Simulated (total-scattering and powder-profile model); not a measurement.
# Preferred orientation in the powder pattern of NiO₂

NiO₂ (space group P6₃/mmc, No. 194), a = 2.912 Å and c = 10.555 Å (computed by DFT). The lines were simulated for Cu Kα₁ and Kα₂ radiation, once for crystallites that point in all directions alike and once for a sample with a preferred orientation. Lines that stand closer than their width are drawn as one, and each pattern is scaled to its own strongest.

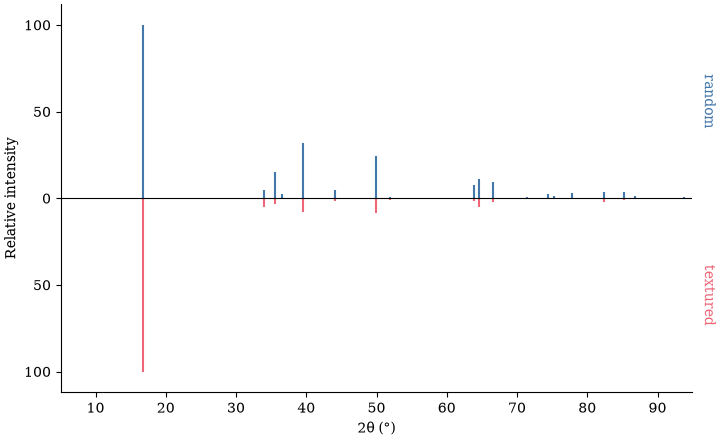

(102) at 39.6° changes most, from 32 % to 8 % of the strongest peak. The texture follows the March–Dollase function with parameter 0.7, under 1: crystallites lie mostly with (001) planes parallel to the sample's surface, as plates do, and reflections of planes near to them gain. All lines stay in place. Only the intensities mislead, for instance when they are used to find atomic positions or phase fractions. The structure is taken as given: this run doesn't tell whether it is the form that the compound takes at room conditions.
